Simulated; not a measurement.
# Ho2O3: from a guess to a relaxed structure

The task: take a trial cell of Ho2O3 to zero force and stress, then test the end with a random kick.

Method: DFT PBE, scalar-relativistic, plane waves, PAW; 4f electrons in the core of a trivalent norm-conserving potential.

## Step 1: The starting structure

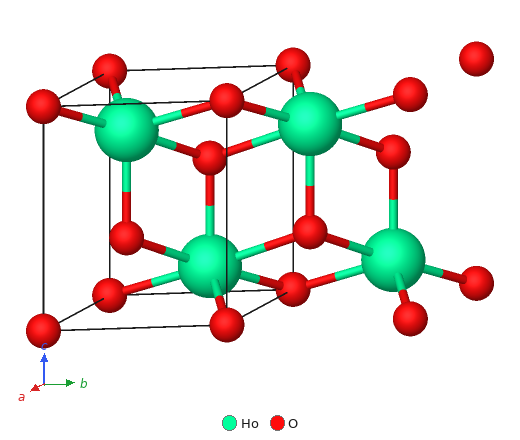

The starting structure, seen slightly off an axis (holmium green, oxygen red). 1×2×1 cells are drawn. Atoms on the faces are drawn again on the opposite ones.

Coordinates:

```xyz
5
Lattice="4.1634 0.0000 0.0000 -2.0817 3.6056 0.0000 0.0000 0.0000 5.1350" Properties=species:S:1:pos:R:3 pbc="T T T"
Ho    0.0000    2.4037    0.8531
Ho    2.0817    1.2019    4.2819
O     0.0000    0.0000    0.0000
O     0.0000    2.4037    3.3215
O     2.0817    1.2019    1.8135
```

A structure generator made this guess: species swapped into a database cell of Al3Pt2 (P-3m1, No. 164), with O on the Al sites and Ho on the Pt sites. The dimensions are guesses.

## Step 2: Probe: one point on a coarse mesh

input.yaml reads:

```yaml
crystal:
  lattice:
    - [4.16338433, 0.0, 0.0]
    - [-2.08169217, 3.6055966, 0.0]
    - [0.0, 0.0, 5.13499461]
  atoms:
    - { symbol: Ho, position: [0.33333333, 0.66666667, 0.16612551] }
    - { symbol: Ho, position: [0.66666667, 0.33333333, 0.83387449] }
    - { symbol: O, position: [0.0, 0.0, 0.0] }
    - { symbol: O, position: [0.33333333, 0.66666667, 0.6468302] }
    - { symbol: O, position: [0.66666667, 0.33333333, 0.3531698] }
basis:
  ecutwfc: 690
kpoints:
  mp_grid: { grid: [6, 6, 4] }
hamiltonian:
  xc: pbe
  pseudopotentials:
    kind: paw
    paw: { Ho: "pseudopotentials/pbe/nc/lanthanide_3plus/Ho.nc.paw" }
scf:
  occupations: { method: gaussian, width: 0.1 }
  lower_state_search: "off"
output:
  forces: true
  stress: true
  eigenvalues: true
```

On the command line:

```
dft run input.yaml --threads 1 --pin off --max-ram 2560MiB --backend cpu --events-out ev --progress --plain --runs-dir out
```

The log of the run, shortened:

```text
Warning: RAYON_NUM_THREADS=1 ignored (pool sized by the plan → 1); use --threads N
Ho: read from a norm-conserving record beside PAW files; such a site has no one-centre terms, and under a hybrid no exact exchange with its core (scaled_semilocal), whatever hamiltonian.pseudopotentials.frozen_core_exchange says
[...]
Pseudopotentials: kind: paw
Pseudopotential: Ho, nc, valence charge 11, recommended cutoff 680.284656 eV (normal), <dir>
Pseudopotential: O, paw, valence charge 6, recommended cutoff 420 eV (normal), O.paw
Functional definition: PBE
[...]
Crystal: 5 atoms, lattice volume = 77.084 Å³
Basis set: ecut = 690 eV, 3135 PW (Γ), exchange–correlation on 72×72×90 points (8 copies of the dense FFT grid, shifted against one another)
[...]
SCF converged after 9 iterations
Free energy (F): -4110.618987 eV
[...]
E sigma→0 (E₀):  -4110.618987 eV
Fermi energy:    9.606382 eV
[...]
--- Forces (eV/Å), atoms counted from 1 ---
  atom   1  Ho     0.00000000    -0.00000000     6.11847162
  atom   2  Ho    -0.00000000     0.00000000    -6.11847162
  atom   3  O      0.00000000    -0.00000000    -0.00000000
  atom   4  O     -0.00000000    -0.00000000     2.79714576
  atom   5  O      0.00000000     0.00000000    -2.79714576
[...]
--- Stress (GPa, compression-positive) ---
      -15.293081       0.000000       0.000000
        0.000000     -15.293081       0.000000
       -0.000000       0.000000     -24.252563
  P = ⅓ Tr σ = -18.2796 GPa (-182.796 kbar)
--- Band table (eV; the first three rows and the last of 24) ---
[... band rows left out ...]
[...]
```

It took 18 s on 1 thread of AMD EPYC (Zen 3), shared host; peak memory 0.38 GiB.

The probe gives pressure -18.3 GPa, largest force 6.12 eV/Å, gap on this mesh 1.80 eV. A guess like this is first relaxed loosely on the coarse mesh.

## Step 3: Coarse relaxation

Edit input.yaml of step 2 so:

```diff
@@ -27 +27,6 @@
   eigenvalues: true
+relax:
+  adjacent_minimum: "off"
+  f_tol: 0.04
+  max_steps: 70
+  cell: { stress_tol: 0.4 }
```

On the command line:

```
dft run input.yaml --threads 1 --pin off --max-ram 2560MiB --backend cpu --events-out ev --progress --plain --runs-dir out
```

The log of the run:

```text
Warning: RAYON_NUM_THREADS=1 ignored (pool sized by the plan → 1); use --threads N
Ho: read from a norm-conserving record beside PAW files; such a site has no one-centre terms, and under a hybrid no exact exchange with its core (scaled_semilocal), whatever hamiltonian.pseudopotentials.frozen_core_exchange says
Engine: dft, x86_64-unknown-linux-gnu
[... 4 set-up lines as earlier in the session ...]
  parameter kappa = 0.804
  parameter beta = 0.06672455060314922
  exchange = pbe_x(kappa = kappa, mu = beta*pi^2/3)
  correlation = pbe_c(beta = beta)
Crystal: 5 atoms, lattice volume = 77.084 Å³
Basis set: ecut = 690 eV, 3135 PW (Γ), exchange–correlation on 72×72×90 points (8 copies of the dense FFT grid, shifted against one another)
Bands: 25, of which v1, the nominal top of the filled ones, is band 20 counted from 1 (19 counted from 0)
Symmetry: 12 space group operations
Space group: P-3m1 (ITA 164), of the structure as read, at distance tolerance 4.3e-5 Å
k-points: 24 of 144
Non-local potential: Ho, projectors of the file, l = 0: 2, l = 1: 2, l = 2: 2, l = 3: 1
Non-local potential: O, projectors of the file, l = 0: 2, l = 1: 2, l = 2: 1
PAW form: soft (Blöchl's): semilocal exchange-correlation on the pseudo side does not see the compensation charge
PAW one-centre angular grid: O, 110 points (default); XC on 64 Gauss nodes
Initial density: superposition of atomic densities (chi_scale 0.1, normalization cell, long waves kept (reshape's long-wave potential 0.04 eV rms))
Initial wavefunctions: pseudopotential atomic-orbital guess
Functional: x = pbe(κ = 0.804, μ = 0.2195149727645171), c = pbe(β = 0.06672455060314922)
SCF iter   1: F=—  HF=-4111.068175 eV  |F-HF|=—  |Δ(HF+E_count)|=         —  Δρ=6.74e-2  dr2=3.44e0  ethr=3.10e-3  ⟨swp⟩=6.0  Hψ=2777  notcnv=0
preconditioner: auto → Resta (q_TF=auto, 2.446 Å⁻¹)  ε∞=3.8  [insulator: Δε(μ)=0.807 eV  Ē_g=15.256 eV  σ=0.100 eV  W_gap=1.00  n_scr=20 (ndim 8)  ℏωp=25.4 eV  f_vac=0.000  D(μ)=0.00/eV (n_scr^D=0)  ε∞_Penn≈3.8]
SCF iter   2: F=—  HF=-4110.585731 eV  |F-HF|=—  |Δ(HF+E_count)|=   4.82e-1  Δρ=2.12e-2  dr2=3.77e-1  ethr=3.10e-3  ⟨swp⟩=3.4  Hψ=1197  notcnv=0  defer=23
SCF iter   3: F=—  HF=-4110.596430 eV  |F-HF|=—  |Δ(HF+E_count)|=   1.07e-2  Δρ=1.04e-2  dr2=1.03e-1  ethr=9.44e-4  ⟨swp⟩=2.7  Hψ=1072  notcnv=0  defer=23
SCF iter   4: F=—  HF=-4110.614292 eV  |F-HF|=—  |Δ(HF+E_count)|=   1.79e-2  Δρ=1.91e-3  dr2=5.24e-3  ethr=2.57e-4  ⟨swp⟩=2.7  Hψ=1066  notcnv=0  defer=23
SCF iter   5: F=—  HF=-4110.618076 eV  |F-HF|=—  |Δ(HF+E_count)|=   3.78e-3  Δρ=9.69e-4  dr2=8.04e-4  ethr=1.31e-5  ⟨swp⟩=2.0  Hψ=943  notcnv=0  defer=23
SCF iter   6: F=—  HF=-4110.618805 eV  |F-HF|=—  |Δ(HF+E_count)|=   7.29e-4  Δρ=3.93e-4  dr2=1.06e-4  ethr=2.01e-6  ⟨swp⟩=2.0  Hψ=921  notcnv=0  defer=23
SCF iter   7: F=—  HF=-4110.618927 eV  |F-HF|=—  |Δ(HF+E_count)|=   1.22e-4  Δρ=4.85e-5  dr2=1.75e-6  ethr=2.66e-7  ⟨swp⟩=2.1  Hψ=977  notcnv=0  defer=23
SCF iter   8: F=—  HF=-4110.618987 eV  |F-HF|=—  |Δ(HF+E_count)|=   5.95e-5  Δρ=1.09e-5  dr2=5.84e-8  ethr=2.50e-10  ⟨swp⟩=12.1  Hψ=4299  notcnv=0
SCF iter   9: F=-4110.618987 eV  HF=-4110.618987 eV  |F-HF|=1.85e-8  |Δ(HF+E_count)|=   2.58e-7  Δρ=1.81e-6  dr2=1.75e-9  ethr=1.46e-10  ⟨swp⟩=3.6  Hψ=2669  notcnv=0
SCF 1 converged in 9 iterations: F = -4110.618987 eV  dr2 = 1.75e-9
relax step   1: F+E_penalty+E_count = -4110.61898679 eV  Δ(F+E_penalty+E_count) = +0.000e0 eV  max|allowed force component| = 6.118e0 eV/Å  Δτ_max = 0.0000 Å  P = -18.280 GPa  Ω = 77.084 Å³  (9 SCF iters, dr2 threshold 1.00e-7 eV, accepted)
Crystal: 5 atoms, lattice volume = 73.468 Å³
Basis set: ecut = 690 eV, 3039 PW (Γ), exchange–correlation on 72×72×90 points (8 copies of the dense FFT grid, shifted against one another)
Initial density: handed on by an earlier stage of this run
Initial wavefunctions: those handed on with the density
iter 1 solved again at ethr=1.08e-3 eV; its pass at ethr=3.10e-3 eV (dr2=4.33e-1 eV) is discarded
SCF iter   1: F=—  HF=-4113.470063 eV  |F-HF|=—  |Δ(HF+E_count)|=         —  Δρ=2.43e-2  dr2=4.42e-1  ethr=1.08e-3  ⟨swp⟩=1.2  Hψ=4444  notcnv=0
preconditioner: auto → Resta (q_TF=auto, 2.465 Å⁻¹)  ε∞=3.5  [insulator: Δε(μ)=3.058 eV  Ē_g=16.310 eV  σ=0.100 eV  W_gap=1.00  n_scr=20 (ndim 8)  ℏωp=26.0 eV  f_vac=0.024  D(μ)=0.00/eV (n_scr^D=0)  ε∞_Penn≈3.5]
SCF iter   2: F=—  HF=-4113.369663 eV  |F-HF|=—  |Δ(HF+E_count)|=   1.00e-1  Δρ=1.13e-2  dr2=7.35e-2  ethr=1.08e-3  ⟨swp⟩=3.0  Hψ=1040  notcnv=0
SCF iter   3: F=—  HF=-4113.357303 eV  |F-HF|=—  |Δ(HF+E_count)|=   1.24e-2  Δρ=5.27e-3  dr2=1.61e-2  ethr=1.84e-4  ⟨swp⟩=2.2  Hψ=1122  notcnv=0  defer=9
SCF iter   4: F=—  HF=-4113.355949 eV  |F-HF|=—  |Δ(HF+E_count)|=   1.35e-3  Δρ=1.47e-3  dr2=1.61e-3  ethr=4.02e-5  ⟨swp⟩=2.1  Hψ=1022  notcnv=0  defer=9
SCF iter   5: F=—  HF=-4113.356249 eV  |F-HF|=—  |Δ(HF+E_count)|=   3.00e-4  Δρ=9.09e-4  dr2=5.65e-4  ethr=4.03e-6  ⟨swp⟩=2.0  Hψ=986  notcnv=0  defer=9
SCF iter   6: F=—  HF=-4113.356464 eV  |F-HF|=—  |Δ(HF+E_count)|=   2.14e-4  Δρ=2.17e-4  dr2=4.14e-5  ethr=1.41e-6  ⟨swp⟩=2.0  Hψ=859  notcnv=0  defer=9
SCF iter   7: F=—  HF=-4113.356532 eV  |F-HF|=—  |Δ(HF+E_count)|=   6.80e-5  Δρ=5.68e-5  dr2=2.85e-6  ethr=1.04e-7  ⟨swp⟩=2.0  Hψ=1022  notcnv=0  defer=9
SCF iter   8: F=-4113.356533 eV  HF=-4113.356533 eV  |F-HF|=3.06e-7  |Δ(HF+E_count)|=   1.52e-6  Δρ=1.57e-5  dr2=1.71e-7  ethr=1.25e-9  ⟨swp⟩=12.2  Hψ=3650  notcnv=0
SCF 2 converged in 8 iterations: F = -4113.356533 eV  dr2 = 1.71e-7
relax step   2: F+E_penalty+E_count = -4113.35653338 eV  Δ(F+E_penalty+E_count) = -2.738e0 eV  max|allowed force component| = 3.555e0 eV/Å  Δτ_max = 0.1950 Å  P = -16.709 GPa  Ω = 73.468 Å³  energy of the carried Pulay correction = +1.947e-4 eV  (8 SCF iters, dr2 threshold 5.00e-7 eV, accepted)
Crystal: 5 atoms, lattice volume = 65.935 Å³
Basis set: ecut = 690 eV, 2715 PW (Γ), exchange–correlation on 72×72×90 points (8 copies of the dense FFT grid, shifted against one another)
iter 1 solved again at ethr=1.19e-3 eV; its pass at ethr=3.10e-3 eV (dr2=4.76e-1 eV) is discarded
SCF iter   1: F=—  HF=-4114.857152 eV  |F-HF|=—  |Δ(HF+E_count)|=         —  Δρ=2.55e-2  dr2=4.78e-1  ethr=1.19e-3  ⟨swp⟩=1.2  Hψ=4649  notcnv=0
preconditioner: auto → Resta (q_TF=auto, 2.510 Å⁻¹)  ε∞=3.6  [insulator: Δε(μ)=3.016 eV  Ē_g=17.008 eV  σ=0.100 eV  W_gap=1.00  n_scr=20 (ndim 8)  ℏωp=27.4 eV  f_vac=0.002  D(μ)=0.00/eV (n_scr^D=0)  ε∞_Penn≈3.6]
SCF iter   2: F=—  HF=-4114.742006 eV  |F-HF|=—  |Δ(HF+E_count)|=   1.15e-1  Δρ=1.13e-2  dr2=8.12e-2  ethr=1.19e-3  ⟨swp⟩=3.1  Hψ=1036  notcnv=0
SCF iter   3: F=—  HF=-4114.725476 eV  |F-HF|=—  |Δ(HF+E_count)|=   1.65e-2  Δρ=5.73e-3  dr2=2.12e-2  ethr=2.03e-4  ⟨swp⟩=2.2  Hψ=1118  notcnv=0  defer=18
SCF iter   4: F=—  HF=-4114.722633 eV  |F-HF|=—  |Δ(HF+E_count)|=   2.84e-3  Δρ=1.66e-3  dr2=2.12e-3  ethr=5.30e-5  ⟨swp⟩=2.3  Hψ=907  notcnv=0  defer=19
SCF iter   5: F=—  HF=-4114.723151 eV  |F-HF|=—  |Δ(HF+E_count)|=   5.18e-4  Δρ=1.01e-3  dr2=6.07e-4  ethr=5.31e-6  ⟨swp⟩=2.0  Hψ=833  notcnv=0  defer=19
SCF iter   6: F=—  HF=-4114.723363 eV  |F-HF|=—  |Δ(HF+E_count)|=   2.12e-4  Δρ=2.30e-4  dr2=4.44e-5  ethr=1.52e-6  ⟨swp⟩=2.0  Hψ=822  notcnv=0  defer=19
SCF iter   7: F=—  HF=-4114.723412 eV  |F-HF|=—  |Δ(HF+E_count)|=   4.94e-5  Δρ=5.03e-5  dr2=1.75e-6  ethr=1.11e-7  ⟨swp⟩=2.0  Hψ=1004  notcnv=0  defer=19
SCF iter   8: F=-4114.723414 eV  HF=-4114.723414 eV  |F-HF|=3.87e-8  |Δ(HF+E_count)|=   1.43e-6  Δρ=9.69e-6  dr2=3.98e-8  ethr=1.25e-9  ⟨swp⟩=12.2  Hψ=3457  notcnv=0
SCF 3 converged in 8 iterations: F = -4114.723414 eV  dr2 = 3.98e-8
relax step   3: F+E_penalty+E_count = -4114.72341371 eV  Δ(F+E_penalty+E_count) = -1.367e0 eV  max|allowed force component| = 2.962e-1 eV/Å  Δτ_max = 0.1907 Å  P = -2.159 GPa  Ω = 65.935 Å³  energy of the carried Pulay correction = +6.322e-4 eV  (8 SCF iters, dr2 threshold 5.00e-7 eV, accepted)
[... from here on, the SCF cycles and remarks between the steps are left out ...]
relax step   4: F+E_penalty+E_count = -4114.97950547 eV  Δ(F+E_penalty+E_count) = -2.561e-1 eV  max|allowed force component| = 9.582e-1 eV/Å  Δτ_max = 0.0433 Å  P = +2.329 GPa  Ω = 64.857 Å³  energy of the carried Pulay correction = +6.986e-4 eV  (7 SCF iters, dr2 threshold 5.00e-7 eV, accepted)
relax step   5: F+E_penalty+E_count = -4115.23020093 eV  Δ(F+E_penalty+E_count) = -2.507e-1 eV  max|allowed force component| = 3.708e-1 eV/Å  Δτ_max = 0.0595 Å  P = +2.114 GPa  Ω = 65.259 Å³  energy of the carried Pulay correction = +6.738e-4 eV  (7 SCF iters, dr2 threshold 5.00e-7 eV, accepted)
relax step   6: F+E_penalty+E_count = -4115.34089604 eV  Δ(F+E_penalty+E_count) = -1.107e-1 eV  max|allowed force component| = 2.568e-1 eV/Å  Δτ_max = 0.0648 Å  P = +0.107 GPa  Ω = 66.864 Å³  energy of the carried Pulay correction = +5.758e-4 eV  (7 SCF iters, dr2 threshold 5.00e-7 eV, accepted)
relax step   7: F+E_penalty+E_count = -4115.35860348 eV  Δ(F+E_penalty+E_count) = -1.771e-2 eV  max|allowed force component| = 1.750e-1 eV/Å  Δτ_max = 0.0156 Å  P = +1.004 GPa  Ω = 66.649 Å³  energy of the carried Pulay correction = +5.888e-4 eV  (6 SCF iters, dr2 threshold 5.00e-7 eV, accepted)
relax step   8: F+E_penalty+E_count = -4115.36256587 eV  Δ(F+E_penalty+E_count) = -3.962e-3 eV  max|allowed force component| = 2.947e-2 eV/Å  Δτ_max = 0.0135 Å  P = +0.126 GPa  Ω = 67.025 Å³  energy of the carried Pulay correction = +5.661e-4 eV  (5 SCF iters, dr2 threshold 5.00e-7 eV, accepted)
relax step   9: F+E_penalty+E_count = -4115.36557895 eV  Δ(F+E_penalty+E_count) = -3.013e-3 eV  max|allowed force component| = 2.890e-2 eV/Å  Δτ_max = 0.0000 Å  P = +0.232 GPa  Ω = 67.025 Å³  stress off target by 4.25e-1 GPa  SCF on the basis re-selected at this cell (its energy is not comparable with the rows above)  (5 SCF iters)
relax step  10: F+E_penalty+E_count = -4115.36579628 eV  Δ(F+E_penalty+E_count) = -2.173e-4 eV  max|allowed force component| = 1.091e-2 eV/Å  Δτ_max = 0.0010 Å  P = -0.039 GPa  Ω = 67.152 Å³  energy of the carried Pulay correction = -8.770e-6 eV  (4 SCF iters, dr2 threshold 4.51e-7 eV, accepted)
iter 1 solved again at ethr=1.44e-7 eV; its pass at ethr=3.10e-3 eV (dr2=5.74e-5 eV) is discarded
SCF iter   1: F=—  HF=-4115.365813 eV  |F-HF|=—  |Δ(HF+E_count)|=         —  Δρ=2.24e-5  dr2=4.25e-7  ethr=1.44e-7  ⟨swp⟩=4.3  Hψ=4604  notcnv=0
preconditioner: auto → Resta (q_TF=auto, 2.503 Å⁻¹)  ε∞=3.6  [insulator: Δε(μ)=4.283 eV  Ē_g=16.968 eV  σ=0.100 eV  W_gap=1.00  n_scr=22 (ndim 8)  ℏωp=27.2 eV  f_vac=0.013  D(μ)=0.00/eV (n_scr^D=0)  ε∞_Penn≈3.6]
SCF iter   2: F=—  HF=-4115.365804 eV  |F-HF|=—  |Δ(HF+E_count)|=   9.15e-6  Δρ=1.42e-5  dr2=1.51e-7  ethr=1.06e-9  ⟨swp⟩=2.8  Hψ=1116  notcnv=0
SCF iter   3: F=—  HF=-4115.365804 eV  |F-HF|=—  |Δ(HF+E_count)|=   8.67e-8  Δρ=8.97e-6  dr2=7.09e-8  ethr=3.78e-10  ⟨swp⟩=2.1  Hψ=844  notcnv=0
SCF iter   4: F=-4115.365804 eV  HF=-4115.365804 eV  |F-HF|=1.71e-9  |Δ(HF+E_count)|=   3.78e-8  Δρ=1.62e-6  dr2=1.54e-9  ethr=8.00e-12  ⟨swp⟩=6.3  Hψ=3314  notcnv=0
SCF 11 converged in 4 iterations: F = -4115.365804 eV  dr2 = 1.54e-9
relax step  11: F+E_penalty+E_count = -4115.36580431 eV  Δ(F+E_penalty+E_count) = -8.033e-6 eV  max|allowed force component| = 1.055e-2 eV/Å  Δτ_max = 0.0000 Å  P = -0.038 GPa  Ω = 67.152 Å³  stress off target by 5.82e-2 GPa  SCF on the basis re-selected at this cell (its energy is not comparable with the rows above)  (4 SCF iters)
basis re-selected at this cell: Δ(F+E_penalty+E_count) = -8.033e-6 eV, ΔP = +0.001 GPa vs the last step (what re-selecting the basis moved, of the pressure what is left beyond the Pulay correction that the steps carried, after the strain that the cell walked since its last selection, with what the two solves' SCF thresholds leave and, on support functions, any second-order correction that the steps lacked; it is no measure of the basis error at this ecutwfc). This SCF's stress stands 5.82e-2 GPa from its target on what of the cell is left free (relax.cell.stress_tol is 4.00e-1 GPa) and its largest allowed force component is 1.05e-2 eV/Å (relax.f_tol is 4.00e-2 eV/Å): within both
SCF converged after 4 iterations
Free energy (F): -4115.365804 eV
Harris-Foulkes:  -4115.365804 eV  (|F-HF|=1.71e-9)
Internal energy: -4115.365804 eV  (E = F + TS)
E sigma→0 (E₀):  -4115.365804 eV
Fermi energy:    12.210478 eV
--- Per-component energies (eV) ---
  E_band       = -166.846872
  E_kinetic    = 1121.475248
  E_local      = -1876.198417  (includes V_loc(G=0)·N_el)
  E_nonlocal   = 173.918568
  E_hartree    = 609.200230
  E_xc         = -829.702382
  E_vxc        = -697.031862  (∫ρ·V_xc dr)
  E_paw        = -474.547027  (= ΣΔE_a)
  E_vpaw       = -107.412515  (= ΣTr[D̂ρ^β])
  E_aug_tail   = 0.000787  (compensation charges beyond the density's cutoff)
  E_ewald      = -2839.512811
  E_smearing   = -0.000000  (= −TS)
  E_closure    = -0.000000  (closes the sum)
  Σ components = -4115.365804   (vs F -4115.365804, Δ=0.00e0)
--- Forces (eV/Å), atoms counted from 1 ---
  atom   1  Ho    -0.00000000     0.00000000     0.01054649
  atom   2  Ho     0.00000000    -0.00000000    -0.01054649
  atom   3  O      0.00000000    -0.00000000     0.00000000
  atom   4  O     -0.00000000     0.00000000     0.00497533
  atom   5  O      0.00000000    -0.00000000    -0.00497533
  max |Σ_I F_I| component: 5.55e-17 eV/Å
--- Stress (GPa, compression-positive) ---
       -0.058163       0.000000      -0.000000
        0.000000      -0.058163      -0.000000
       -0.000000      -0.000000       0.001042
  P = ⅓ Tr σ = -0.0384 GPa (-0.384 kbar)
--- Band table (eV; the first three rows and the last of 24) ---
  k-point 0: bands = ["-36.2902", "-36.2430", "-11.9867", "-11.0524", "-11.0524", "-10.9783", "-10.9576", "-10.9576", "-6.5561", "-6.0300", "-4.8134", "7.1403", "7.2240", "7.2240", "7.2729", "7.2729", "7.7042", "9.5797", "9.5797", "10.0696", "14.3712", "15.4236", "15.4236", "15.4814", "17.6633"]
  k-point 1: bands = ["-36.2835", "-36.2497", "-11.8843", "-11.1360", "-11.0406", "-11.0406", "-10.9695", "-10.9695", "-6.3770", "-6.0145", "-4.9422", "6.7710", "6.9036", "6.9036", "7.6193", "7.6193", "8.1718", "9.5706", "9.5706", "9.6036", "15.0355", "15.6852", "15.6852", "15.7013", "17.4830"]
  k-point 2: bands = ["-36.2705", "-36.2628", "-11.7123", "-11.3603", "-11.0218", "-11.0218", "-10.9884", "-10.9884", "-6.1806", "-5.9771", "-5.1127", "6.5572", "6.7694", "6.7694", "7.7773", "7.7773", "8.7225", "8.9523", "9.5658", "9.5658", "15.6035", "16.0552", "16.0552", "16.3567", "17.0504"]
  k-point 23: bands = ["-36.2330", "-36.2330", "-12.0334", "-12.0334", "-11.4249", "-11.3551", "-11.1134", "-11.1134", "-5.2045", "-5.1488", "-5.1488", "6.6455", "6.6455", "7.3258", "8.4868", "8.4868", "8.5842", "9.2489", "9.2489", "9.3763", "15.1106", "15.7184", "17.1783", "17.1783", "17.2298"]
--- Relaxed structure (9 steps of the walk, 9 accepted, 2 SCFs on fresh bases) ---
  F+E_penalty+E_count = -4115.36580431 eV   max|allowed force component| = 1.055e-2 eV/Å   (the final SCF, on the basis selected at the relaxed cell)
  cell:  # Å, volume = 67.1519 Å³
    - [3.6404757409219206, 2.5241840687462382e-9, 1.4733160147503699e-27]
    - [-1.8202378726469681, 3.1527444722372677, -1.84018928082557e-18]
    - [3.634281057490882e-27, -2.620748544231373e-18, 5.850751352944761]
  atoms:
    - { symbol: Ho, position: [0.33333333333333337, 0.6666666666666667, 0.2507797428309371] }
    - { symbol: Ho, position: [0.6666666666666666, 0.33333333333333337, 0.749220257169063] }
    - { symbol: O, position: [-4.080088073411546e-34, 3.0691377108691687e-34, -6.080828693914162e-19] }
    - { symbol: O, position: [0.33333333333333337, 0.6666666666666667, 0.6455611457534663] }
    - { symbol: O, position: [0.6666666666666666, 0.33333333333333337, 0.3544388542465337] }
```

Wall time 2.7 min (1 thread of AMD EPYC (Zen 3), shared host); peak memory 0.41 GiB.

Relaxation path:

| step | energy from step 1 (eV/cell) | largest force component (eV/Å) | pressure (GPa) | volume (Å³) |
| --- | --- | --- | --- | --- |
| 1 | 0.0000 | 6.1185 | -18.28 | 77.08 |
| 2 | -2.7375 | 3.5554 | -16.71 | 73.47 |
| 3 | -4.1044 | 0.2962 | -2.16 | 65.93 |
| 4 | -4.3605 | 0.9582 | 2.33 | 64.86 |
| 5 | -4.6112 | 0.3708 | 2.11 | 65.26 |
| 6 | -4.7219 | 0.2567 | 0.11 | 66.86 |
| 7 | -4.7396 | 0.1750 | 1.00 | 66.65 |
| 8 | -4.7436 | 0.0295 | 0.13 | 67.03 |
| 9 | -4.7466 | 0.0289 | 0.23 | 67.03 |
| 10 | -4.7468 | 0.0109 | -0.04 | 67.15 |
| 11 | -4.7468 | 0.0105 | -0.04 | 67.15 |

Step 1 is the start. Steps 9, 11 each repeat the geometry before them on a plane-wave basis chosen anew, so the energy can jump there without any move.

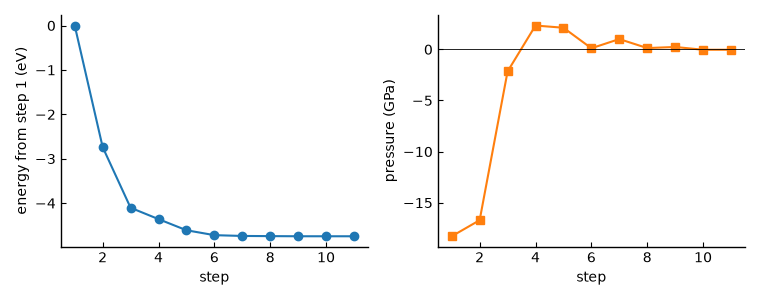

Energy and pressure along the relaxation.

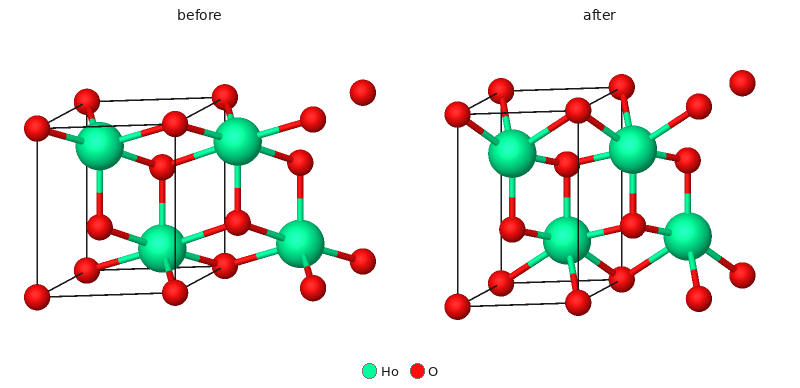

Before and after, at one scale.

|  | before | after | change |
| --- | --- | --- | --- |
| a (Å) | 4.163 | 3.640 | -12.6 % |
| b (Å) | 4.163 | 3.640 | -12.6 % |
| c (Å) | 5.135 | 5.851 | +13.9 % |
| volume (Å³/atom) | 15.42 | 13.43 | -12.9 % |
| shortest distance (Å) | 2.468 | 2.188 | -11.4 % |
| space group (0.01 Å) | P-3m1 | P-3m1 | same |

Forces and stress were held to the start's 12 operations: a distortion of lower symmetry was not tested.

(Part 1 of 3 ends here.)
